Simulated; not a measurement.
# C2H3FN2: one molecule under many settings

How do the results and run time of C2H3FN2 respond when the settings are drawn wide?

The runs use an electronic-structure code, Gaussian basis; the settings change from run to run.

## 1. The geometry

The structure was relaxed beforehand with PBE0-D4 in a triple-zeta def2 set.

SMILES `NC1=NC1F`, 8 atoms, charge 0, spin multiplicity 1.

Atoms are counted from 1 here; the program's logs count them from 0.

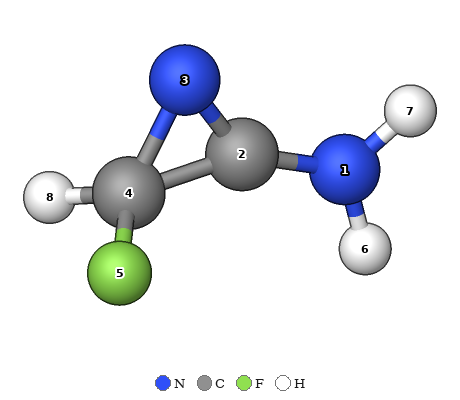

The structure; nitrogen blue, carbon grey, fluorine green, hydrogen white; atoms are numbered from 1 in the order of the file.

## 2. wB97X-V/pcseg-2

Set apart from the defaults: charge +1, multiplicity 2, coordinates scaled by 1.05.

Contents of in.yaml:

```yaml
crystal:
  periodic: [false, false, false]
  atoms:
    - {symbol: N, position_ang: [-0.091018, 1.466924, -0.366691]}
    - {symbol: C, position_ang: [0.101549, 0.209717, 0.206003]}
    - {symbol: N, position_ang: [0.730614, -0.406394, 1.212257]}
    - {symbol: C, position_ang: [-0.107402, -1.259106, 0.258993]}
    - {symbol: F, position_ang: [0.599455, -2.105942, -0.668049]}
    - {symbol: H, position_ang: [-0.590199, 1.552124, -1.289755]}
    - {symbol: H, position_ang: [0.496479, 2.281801, -0.038448]}
    - {symbol: H, position_ang: [-1.042668, -1.799080, 0.627101]}
basis:
  gaussian: {orbitals: pcseg-2}
total_charge: 1
magnetization: {spin_polarized: true, initial_magnetization: 1}
hamiltonian: {xc: {name: wB97X-V}}
```

Run with:

```bash
> dft run in.yaml --threads 2 --pin off --events-out ev --progress --plain --max-ram 4352MiB
```

Standard output:

```text
Functional definition: wB97X-V
  name "wB97X-V"
  cite "Mardirossian & Head-Gordon, Phys. Chem. Chem. Phys. 16, 9904 (2014) doi:10.1039/C3CP54374A"
  cite "Becke, J. Chem. Phys. 107, 8554 (1997) doi:10.1063/1.475007"
  cite "Vydrov & Van Voorhis, J. Chem. Phys. 133, 244103 (2010) doi:10.1063/1.3521275"
  parameter omega = 0.3/bohr
  parameter cx = 0.167
  parameter cx1 = 0.603
  parameter cx2 = 1.194
  parameter css0 = 0.556
  parameter css1 = -0.257
  parameter cos0 = 1.219
  parameter cos1 = -1.850
  parameter b = 6.0
  parameter c = 0.01
  exchange = spin_sum(e_x_unif_sr(omega)*poly(b97_u_x, 1 - cx, cx1, cx2)) + cx*exact_x_sr(omega) + exact_x_lr(omega)
  correlation = spin_sum(e_c_pw_same_spin*poly(b97_u_same, css0, css1))
      + integral(e_c_pw_opposite_spin*poly(b97_u_opposite, cos0, cos1)) + vv10(b, c)
935 factors; their error is unknown
228 factors; integrals over basis functions are off by at most 9.1e-6 eV
mean field evaluation 1: about -7801.4121 eV, gradient 4.3e1 eV
mean field evaluation 2: about -7800.8631 eV, gradient 4.8e1 eV
mean field evaluation 4: about -7807.6398 eV, gradient 2.0e0 eV
mean field evaluation 8: about -7807.6938 eV, gradient 3.1e-1 eV
mean field evaluation 16: about -7807.9111 eV, gradient 4.9e-1 eV
mean field evaluation 32: about -7807.8607 eV, gradient 1.8e0 eV
mean field -7807.88810888 eV, -286.9345956245 hartree, gradient 4.1e-6 eV, S^2 0.788807; 2 other end points of the search recorded, 0 dependent functions left out
reference -7807.88810733 eV, -286.9345955676 hartree; 19, 18 occupied and 173, 174 virtual orbitals, 935 factors
Total energy: -7807.88810733 eV, -286.9345955676 hartree
```

Wall time 40 s (2 threads of Arm Neoverse V1, shared host); peak memory 0.77 GiB.

⟨S²⟩ 0.789.

## 3. revPBE/pcseg-2

Set apart from the defaults: density fitting with cc-pVTZ-jkfit, a grid of angular degree 47.

Contents of in.yaml:

```yaml
crystal:
  periodic: [false, false, false]
  atoms:
    - {symbol: N, position_ang: [-0.086683, 1.397070, -0.349229]}
    - {symbol: C, position_ang: [0.096713, 0.199731, 0.196194]}
    - {symbol: N, position_ang: [0.695823, -0.387042, 1.154531]}
    - {symbol: C, position_ang: [-0.102287, -1.199148, 0.246660]}
    - {symbol: F, position_ang: [0.570909, -2.005659, -0.636237]}
    - {symbol: H, position_ang: [-0.562094, 1.478214, -1.228338]}
    - {symbol: H, position_ang: [0.472837, 2.173143, -0.036617]}
    - {symbol: H, position_ang: [-0.993017, -1.713409, 0.597239]}
basis:
  gaussian: {orbitals: pcseg-2, fitting: {mean_field: cc-pVTZ-jkfit}, final_grid: {core_spheres: 20, valence_spheres: 16, degree: 47}}
hamiltonian: {xc: {name: revPBE}}
output: {forces: true}
```

Launched as before.

Standard output, shortened:

```text
Functional definition: revPBE
  name "revPBE"
  cite "Zhang & Yang, Phys. Rev. Lett. 80, 890 (1998) doi:10.1103/PhysRevLett.80.890"
  cite "Perdew, Burke & Ernzerhof, Phys. Rev. Lett. 77, 3865 (1996) doi:10.1103/PhysRevLett.77.3865"
[...]
485 factors; integrals over basis functions are off by at most 7.5e-1 eV
[...]
mean field -7819.00121293 eV, -287.3429946658 hartree, gradient 5.5e-5 eV, S^2 0.000000; 0 other end points of the search recorded, 0 dependent functions left out
[...]
reference -7819.00126255 eV, -287.3429964892 hartree; 19, 19 occupied and 173, 173 virtual orbitals, 485 factors
Total energy: -7819.00126255 eV, -287.3429964892 hartree
Atom 0 at    -0.086683     1.397070    -0.349229 Å, force    -0.128684     0.312085    -0.091115 eV/Å
Atom 1 at     0.096713     0.199731     0.196194 Å, force    -0.435762     0.378003    -0.571719 eV/Å
Atom 2 at     0.695823    -0.387042     1.154531 Å, force     0.938125    -0.163486     1.371580 eV/Å
Atom 3 at    -0.102287    -1.199148     0.246660 Å, force    -0.656368    -0.155886     0.074304 eV/Å
Atom 4 at     0.570909    -2.005659    -0.636237 Å, force     0.472734    -0.650089    -0.649396 eV/Å
Atom 5 at    -0.562094     1.478214    -1.228338 Å, force    -0.166960     0.074824    -0.318379 eV/Å
Atom 6 at     0.472837     2.173143    -0.036617 Å, force     0.202158     0.335712     0.081092 eV/Å
Atom 7 at    -0.993017    -1.713409     0.597239 Å, force    -0.225242    -0.131162     0.103634 eV/Å
Dipole moment:    -0.409049     0.692216    -0.384373 e Å
```

Run time: 3.5 s. Hardware: 2 threads of Arm Neoverse V1, shared host.

Largest force 1.670 eV/Å, dipole 4.28 D.

## 4. B3LYP5/def2-SVP

This run has charge +1, multiplicity 2, the search for lower states set to off.

in.yaml, as its differences from that of step 3:

```diff
@@ -12,4 +12,7 @@
 basis:
-  gaussian: {orbitals: pcseg-2, fitting: {mean_field: cc-pVTZ-jkfit}, final_grid: {core_spheres: 20, valence_spheres: 16, degree: 47}}
-hamiltonian: {xc: {name: revPBE}}
+  gaussian: {orbitals: def2-SVP}
+total_charge: 1
+magnetization: {spin_polarized: true, initial_magnetization: 1}
+hamiltonian: {xc: {name: B3LYP5}}
+scf: {lower_state_search: off}
 output: {forces: true}
```

The command is unchanged.

Standard output, shortened:

```text
Functional definition: B3LYP5
  name "B3LYP5"
  cite "Stephens, Devlin, Chabalowski & Frisch, J. Phys. Chem. 98, 11623 (1994) doi:10.1021/j100096a001"
  cite "Becke, Phys. Rev. A 38, 3098 (1988) doi:10.1103/PhysRevA.38.3098"
  cite "Lee, Yang & Parr, Phys. Rev. B 37, 785 (1988) doi:10.1103/PhysRevB.37.785"
  cite "Vosko, Wilk & Nusair, Can. J. Phys. 58, 1200 (1980) doi:10.1139/p80-159"
[...]
858 factors; integrals over basis functions are off by at most 1.2e-3 eV
[...]
mean field -7798.18450178 eV, -286.5779946413 hartree, gradient 6.2e-6 eV, S^2 0.760967; 0 other end points of the search recorded, 0 dependent functions left out
[...]
reference -7798.18467969 eV, -286.5780011793 hartree; 19, 18 occupied and 66, 67 virtual orbitals, 858 factors
Total energy: -7798.18467969 eV, -286.5780011793 hartree
Atom 0 at    -0.086683     1.397070    -0.349229 Å, force     0.284869    -2.028794     0.646842 eV/Å
Atom 1 at     0.096713     0.199731     0.196194 Å, force    -0.573191     4.189259    -1.192993 eV/Å
Atom 2 at     0.695823    -0.387042     1.154531 Å, force     1.386763    -0.882352     0.265879 eV/Å
Atom 3 at    -0.102287    -1.199148     0.246660 Å, force     0.621946    -3.408374    -0.969390 eV/Å
Atom 4 at     0.570909    -2.005659    -0.636237 Å, force    -0.544110     1.004960     1.442111 eV/Å
Atom 5 at    -0.562094     1.478214    -1.228338 Å, force    -0.337180     0.079364    -0.937993 eV/Å
Atom 6 at     0.472837     2.173143    -0.036617 Å, force     0.022272     0.894988     0.726332 eV/Å
Atom 7 at    -0.993017    -1.713409     0.597239 Å, force    -0.861368     0.150949     0.019212 eV/Å
Dipole moment:    -0.505841     0.996075    -0.145500 e Å
Checks for a lower state left out: stability, starts, cluster_reference, orbital_swaps, neighbouring_geometries, increment
```

It took 2.7 s on 2 threads of Arm Neoverse V1, shared host.

Largest force 4.393 eV/Å, ⟨S²⟩ 0.761.

## 5. PBE-QIDH/aug-pcseg-2

This run has high accuracy.

in.yaml, as its differences from that of step 4:

```diff
@@ -12,7 +12,5 @@
 basis:
-  gaussian: {orbitals: def2-SVP}
-total_charge: 1
-magnetization: {spin_polarized: true, initial_magnetization: 1}
-hamiltonian: {xc: {name: B3LYP5}}
-scf: {lower_state_search: off}
+  gaussian: {orbitals: aug-pcseg-2}
+hamiltonian: {xc: {name: PBE-QIDH}}
+accuracy: high
 output: {forces: true}
```

The command is unchanged.

Standard output, shortened:

```text
Functional definition: PBE-QIDH
  name "PBE-QIDH"
  cite "Brémond, Sancho-García, Pérez-Jiménez & Adamo, J. Chem. Phys. 141, 031101 (2014) doi:10.1063/1.4890314"
  cite "Perdew, Burke & Ernzerhof, Phys. Rev. Lett. 77, 3865 (1996) doi:10.1103/PhysRevLett.77.3865"
[...]
4531 factors; integrals over basis functions are off by at most 3.0e-9 eV
[...]
mean field -7801.43319109 eV, -286.6973817711 hartree, gradient 5.2e-8 eV, S^2 0.000000; 0 other end points of the search recorded, 0 dependent functions left out
5 core orbitals not correlated: weight in the atoms' cores, before any rotation towards them, 1.000 or more for the frozen orbitals, at most 0.000 for the correlated occupied ones
reference -7801.43319329 eV, -286.6973818521 hartree; 14, 14 occupied and 280, 280 virtual orbitals, 4531 factors
second order -29.35560862 eV of doubles, -0.00000000 eV of singles
[...]
Total energy: -7811.21839617 eV, -287.0569814251 hartree
Atom 0 at    -0.086683     1.397070    -0.349229 Å, force     0.032719     0.143362    -0.079763 eV/Å
Atom 1 at     0.096713     0.199731     0.196194 Å, force     0.006630    -0.143770     0.008607 eV/Å
Atom 2 at     0.695823    -0.387042     1.154531 Å, force    -0.085218    -0.022467    -0.137580 eV/Å
Atom 3 at    -0.102287    -1.199148     0.246660 Å, force    -0.048772    -0.020028    -0.061142 eV/Å
Atom 4 at     0.570909    -2.005659    -0.636237 Å, force    -0.119727     0.184711     0.201049 eV/Å
Atom 5 at    -0.562094     1.478214    -1.228338 Å, force     0.125864    -0.042527     0.227958 eV/Å
Atom 6 at     0.472837     2.173143    -0.036617 Å, force    -0.142864    -0.225285    -0.080836 eV/Å
Atom 7 at    -0.993017    -1.713409     0.597239 Å, force     0.231368     0.126004    -0.078295 eV/Å
Dipole moment:    -0.429994     0.693874    -0.369020 e Å
```

Run time: 2.3 min. Hardware: 2 threads of Arm Neoverse V1, shared host; peak memory 2.7 GiB.

Largest force 0.298 eV/Å, dipole 4.30 D.

## 6. r2SCAN/aug-pcseg-2

Options: atoms shaken by 0.08 Å.

Contents of in.yaml:

```yaml
crystal:
  periodic: [false, false, false]
  atoms:
    - {symbol: N, position_ang: [-0.099418, 1.537141, -0.318926]}
    - {symbol: C, position_ang: [0.133189, 0.224875, 0.224631]}
    - {symbol: N, position_ang: [0.630293, -0.504538, 1.405804]}
    - {symbol: C, position_ang: [-0.149465, -1.236247, 0.323230]}
    - {symbol: F, position_ang: [0.672017, -1.890910, -0.642498]}
    - {symbol: H, position_ang: [-0.680307, 1.426441, -1.263282]}
    - {symbol: H, position_ang: [0.541108, 2.225392, 0.082762]}
    - {symbol: H, position_ang: [-1.040771, -1.669240, 0.471025]}
basis:
  gaussian: {orbitals: aug-pcseg-2}
hamiltonian: {xc: {name: r2SCAN}}
```

Same command.

Standard output:

```text
Functional definition: r2SCAN
  name "r2SCAN"
  cite "Furness, Kaplan, Ning, Perdew & Sun, J. Phys. Chem. Lett. 11, 8208 (2020) doi:10.1021/acs.jpclett.0c02405"
  cite "Furness, Kaplan, Ning, Perdew & Sun, J. Phys. Chem. Lett. 11, 9248 (2020) doi:10.1021/acs.jpclett.0c03077"
  parent r2scan
  parameter k0 = 0.174
  parameter k1 = 0.065
  parameter a1 = 4.9479
  exchange = r2scan_x(k0 = k0, k1 = k1, a1 = a1)
  correlation = r2scan_c
1150 factors; their error is unknown
mean field evaluation 1: about -7808.2268 eV, gradient 5.9e1 eV
mean field evaluation 2: about -7797.6415 eV, gradient 8.7e1 eV
mean field evaluation 4: about -7815.2053 eV, gradient 7.2e0 eV
mean field evaluation 8: about -7815.3164 eV, gradient 1.7e-1 eV
mean field evaluation 16: about -7815.2588 eV, gradient 6.8e-4 eV
mean field -7815.25884756 eV, -287.2054652751 hartree, gradient 2.8e-5 eV, S^2 0.000000; 0 other end points of the search recorded, 0 dependent functions left out
reference -7815.25887095 eV, -287.2054661346 hartree; 19, 19 occupied and 280, 280 virtual orbitals, 1150 factors
Total energy: -7815.25887095 eV, -287.2054661346 hartree
```

Run time: 10 s. Hardware: 2 threads of Arm Neoverse V1, shared host.

## 7. CCSD/6-31++G**

Set apart from the defaults: 2 DIIS vectors, the search for lower states set to off.

Contents of in.yaml:

```yaml
crystal:
  periodic: [false, false, false]
  atoms:
    - {symbol: N, position_ang: [-0.086683, 1.397070, -0.349229]}
    - {symbol: C, position_ang: [0.096713, 0.199731, 0.196194]}
    - {symbol: N, position_ang: [0.695823, -0.387042, 1.154531]}
    - {symbol: C, position_ang: [-0.102287, -1.199148, 0.246660]}
    - {symbol: F, position_ang: [0.570909, -2.005659, -0.636237]}
    - {symbol: H, position_ang: [-0.562094, 1.478214, -1.228338]}
    - {symbol: H, position_ang: [0.472837, 2.173143, -0.036617]}
    - {symbol: H, position_ang: [-0.993017, -1.713409, 0.597239]}
basis:
  gaussian: {orbitals: "6-31++G**"}
hamiltonian: {xc: {name: HF}}
correlation: {method: ccsd, diis_vectors: 2}
scf: {lower_state_search: off}
```

Same command.

Standard output, shortened:

```text
Functional definition: HF
  name "HF"
  cite "Fock, Z. Phys. 61, 126 (1930) doi:10.1007/BF01340294"
  parent pbe
[...]
1006 factors; integrals over basis functions are off by at most 1.1e-3 eV
[...]
mean field -7776.16667017 eV, -285.7688542537 hartree, gradient 1.9e-6 eV, S^2 0.000000; 0 other end points of the search recorded, 0 dependent functions left out
5 core orbitals not correlated: weight in the atoms' cores, before any rotation towards them, 1.000 or more for the frozen orbitals, at most 0.000 for the correlated occupied ones
reference -7776.16667017 eV, -285.7688542537 hartree; 14, 14 occupied and 94, 94 virtual orbitals, 1006 factors
second order -21.11074806 eV of doubles, -0.00000000 eV of singles
cycle   1  -20.90969272 eV  change    2.0e-1 eV  update   1.1e-1
[...]
cycle  11  -21.60199040 eV  change    1.9e-5 eV  update   1.1e-5
Total energy: -7797.76866057 eV, -286.5627127585 hartree
Checks for a lower state left out: stability, starts, cluster_reference, orbital_swaps, neighbouring_geometries, increment
```

Wall time 6 s (2 threads of Arm Neoverse V1, shared host); peak memory 0.54 GiB.

T1 0.014.

## 8. B2GP-PLYP/ANO-RCC-VTZP

Options: multiplicity 3, relativity set to none, high accuracy, the search for lower states set to off.

in.yaml, as its differences from that of step 7:

```diff
@@ -12,5 +12,7 @@
 basis:
-  gaussian: {orbitals: "6-31++G**"}
-hamiltonian: {xc: {name: HF}}
-correlation: {method: ccsd, diis_vectors: 2}
+  gaussian: {orbitals: ANO-RCC-VTZP}
+magnetization: {spin_polarized: true, initial_magnetization: 2}
+hamiltonian: {xc: {name: B2GP-PLYP}, pseudopotentials: {relativity: none}}
+accuracy: high
 scf: {lower_state_search: off}
+output: {forces: true}
```

Same command.

Standard output, shortened:

```text
Functional definition: B2GP-PLYP
  name "B2GP-PLYP"
  cite "Karton, Tarnopolsky, Lamère, Schatz & Martin, J. Phys. Chem. A 112, 12868 (2008) doi:10.1021/jp801805p"
  cite "Becke, Phys. Rev. A 38, 3098 (1988) doi:10.1103/PhysRevA.38.3098"
  cite "Lee, Yang & Parr, Phys. Rev. B 37, 785 (1988) doi:10.1103/PhysRevB.37.785"
[...]
3679 factors; integrals over basis functions are off by at most 2.9e-9 eV
[...]
mean field -7798.12893721 eV, -286.5759526809 hartree, gradient 2.5e-8 eV, S^2 2.018795; 0 other end points of the search recorded, 0 dependent functions left out
5 core orbitals not correlated: weight in the atoms' cores, before any rotation towards them, 1.000 or more for the frozen orbitals, at most 0.000 for the correlated occupied ones
reference -7798.12895929 eV, -286.5759534921 hartree; 15, 13 occupied and 172, 174 virtual orbitals, 3679 factors
second order -28.85470456 eV of doubles, -0.00000000 eV of singles
[...]
WARN: the results are in doubt because the basis set is contracted for relativity, which is off
[...]
Total energy: -7808.51665293 eV, -286.9576941924 hartree
Atom 0 at    -0.086683     1.397070    -0.349229 Å, force    -0.034043     1.581385    -0.059934 eV/Å
Atom 1 at     0.096713     0.199731     0.196194 Å, force    -5.520394     1.338253    -7.224167 eV/Å
Atom 2 at     0.695823    -0.387042     1.154531 Å, force     5.787430    -3.937262     8.350748 eV/Å
Atom 3 at    -0.102287    -1.199148     0.246660 Å, force    -0.784477     1.048185    -1.571328 eV/Å
Atom 4 at     0.570909    -2.005659    -0.636237 Å, force     0.265907    -0.333315     0.330210 eV/Å
Atom 5 at    -0.562094     1.478214    -1.228338 Å, force     0.167957     0.032584    -0.047834 eV/Å
Atom 6 at     0.472837     2.173143    -0.036617 Å, force    -0.082630     0.050652    -0.073898 eV/Å
Atom 7 at    -0.993017    -1.713409     0.597239 Å, force     0.200250     0.219518     0.296203 eV/Å
Dipole moment:    -0.422453     0.710786    -0.332239 e Å
In doubt: the basis set is contracted for relativity, which is off
Checks for a lower state left out: starts, cluster_reference, orbital_swaps, neighbouring_geometries, increment
```

Wall time 5.5 min (2 threads of Arm Neoverse V1, shared host); peak memory 1.6 GiB.

Largest force 10.896 eV/Å, dipole 4.28 D, ⟨S²⟩ 2.019. The log holds a warning on this run.

## 9. rPW86-PBE/aug-cc-pVTZ

This run has D3(BJ) dispersion.

in.yaml, as its differences from that of step 8:

```diff
@@ -12,7 +12,4 @@
 basis:
-  gaussian: {orbitals: ANO-RCC-VTZP}
-magnetization: {spin_polarized: true, initial_magnetization: 2}
-hamiltonian: {xc: {name: B2GP-PLYP}, pseudopotentials: {relativity: none}}
-accuracy: high
-scf: {lower_state_search: off}
+  gaussian: {orbitals: aug-cc-pVTZ}
+hamiltonian: {xc: {name: rPW86-PBE}, dispersion: d3bj}
 output: {forces: true}
```

Launched as before.

Standard output, shortened:

```text
Functional definition: rPW86-PBE
  name "rPW86-PBE"
  cite "Murray, Lee & Langreth, J. Chem. Theory Comput. 5, 2754 (2009) doi:10.1021/ct900365q"
  cite "Perdew, Burke & Ernzerhof, Phys. Rev. Lett. 77, 3865 (1996) doi:10.1103/PhysRevLett.77.3865"
  parent pbe
[...]
1202 factors; their error is unknown
[...]
mean field -7836.25962204 eV, -287.9772295025 hartree, gradient 1.0e-5 eV, S^2 0.000000; 0 other end points of the search recorded, 0 dependent functions left out
[...]
reference -7836.25975668 eV, -287.9772344503 hartree; 19, 19 occupied and 280, 280 virtual orbitals, 1202 factors
Total energy: -7836.38732145 eV, -287.9819223693 hartree
Atom 0 at    -0.086683     1.397070    -0.349229 Å, force    -0.098503     0.287366    -0.101967 eV/Å
Atom 1 at     0.096713     0.199731     0.196194 Å, force    -0.338830     0.169633    -0.411481 eV/Å
Atom 2 at     0.695823    -0.387042     1.154531 Å, force     0.779617    -0.065333     1.113033 eV/Å
Atom 3 at    -0.102287    -1.199148     0.246660 Å, force    -0.854834     0.087669     0.283734 eV/Å
Atom 4 at     0.570909    -2.005659    -0.636237 Å, force     0.566936    -0.734782    -0.756288 eV/Å
Atom 5 at    -0.562094     1.478214    -1.228338 Å, force    -0.114166     0.061903    -0.216154 eV/Å
Atom 6 at     0.472837     2.173143    -0.036617 Å, force     0.139458     0.246405     0.046577 eV/Å
Atom 7 at    -0.993017    -1.713409     0.597239 Å, force    -0.079677    -0.052861     0.042545 eV/Å
Dipole moment:    -0.411029     0.693072    -0.372454 e Å
```

Run time: 14 s. Hardware: 2 threads of Arm Neoverse V1, shared host.

Largest force 1.360 eV/Å, dipole 4.26 D.

## 10. wB97/def2-TZVP

in.yaml, as its differences from that of step 9:

```diff
@@ -12,4 +12,3 @@
 basis:
-  gaussian: {orbitals: aug-cc-pVTZ}
-hamiltonian: {xc: {name: rPW86-PBE}, dispersion: d3bj}
-output: {forces: true}
+  gaussian: {orbitals: def2-TZVP}
+hamiltonian: {xc: {name: wB97}}
```

The command is unchanged.

Standard output, shortened:

```text
Functional definition: wB97
  name "wB97"
  cite "Chai & Head-Gordon, J. Chem. Phys. 128, 084106 (2008) doi:10.1063/1.2834918"
  cite "Becke, J. Chem. Phys. 107, 8554 (1997) doi:10.1063/1.475007"
[...]
  # The coefficients of nought are those of the uniform gas.
[...]
      + integral(e_c_pw_opposite_spin*poly(b97_u_opposite, 1, cos1, cos2, cos3, cos4))
958 factors; their error is unknown
281 factors; integrals over basis functions are off by at most 1.6e-5 eV
[...]
mean field -7819.93931948 eV, -287.3774694455 hartree, gradient 2.4e-5 eV, S^2 0.000000; 0 other end points of the search recorded, 0 dependent functions left out
reference -7819.93931145 eV, -287.3774691504 hartree; 19, 19 occupied and 154, 154 virtual orbitals, 958 factors
Total energy: -7819.93931145 eV, -287.3774691504 hartree
```

It took 5.5 s on 2 threads of Arm Neoverse V1, shared host.

## 11. All runs side by side

```
                 level  charge  multiplicity  geometry  functions  energy (eV)     time
       wB97X-V/pcseg-2       1             2    scaled        192    -7807.888     40 s
        revPBE/pcseg-2       0             1   relaxed        192    -7819.001    3.5 s
       B3LYP5/def2-SVP       1             2   relaxed         85    -7798.185    2.7 s
  PBE-QIDH/aug-pcseg-2       0             1   relaxed        299    -7811.218  2.3 min
    r2SCAN/aug-pcseg-2       0             1    shaken        299    -7815.259     10 s
        CCSD/6-31++G**       0             1   relaxed        113    -7797.769      6 s
B2GP-PLYP/ANO-RCC-VTZP       0             3   relaxed        192    -7808.517  5.5 min
 rPW86-PBE/aug-cc-pVTZ       0             1   relaxed        299    -7836.387     14 s
        wB97/def2-TZVP       0             1   relaxed        173    -7819.939    5.5 s
```

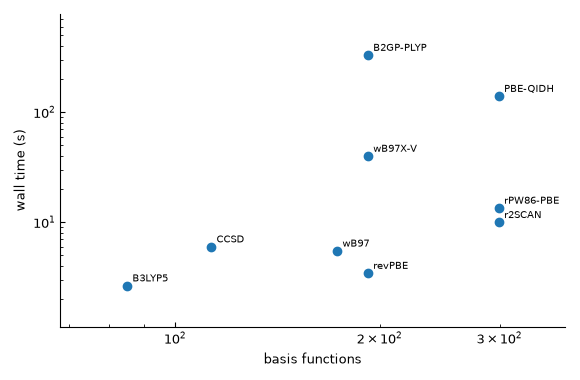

Wall time against the number of basis functions (shared host).

## 12. What came out

| quantity | value |
| --- | --- |
| runs | 9 |
| quickest | B3LYP5/def2-SVP, 2.7 s |
| slowest | B2GP-PLYP/ANO-RCC-VTZP, 5.5 min |
| spread of total energies, same state and geometry | 38.6 eV |
| dipole, same state and geometry | 4.26 to 4.30 D |

**Reading.** Run time spans a factor of 124, from B3LYP5/def2-SVP to B2GP-PLYP/ANO-RCC-VTZP. The jobs differ in tasks and options as well as level. Total energies at one charge and spin differ by 39 eV between levels, so only differences within one level mean anything. At the PBE0-D4/def2-TZVP geometry and in the same state, runs without warnings or point charges leave forces up to 1.67 eV/Å (revPBE/pcseg-2). At that geometry and state the dipole changes by 1 % between the lowest and highest value.
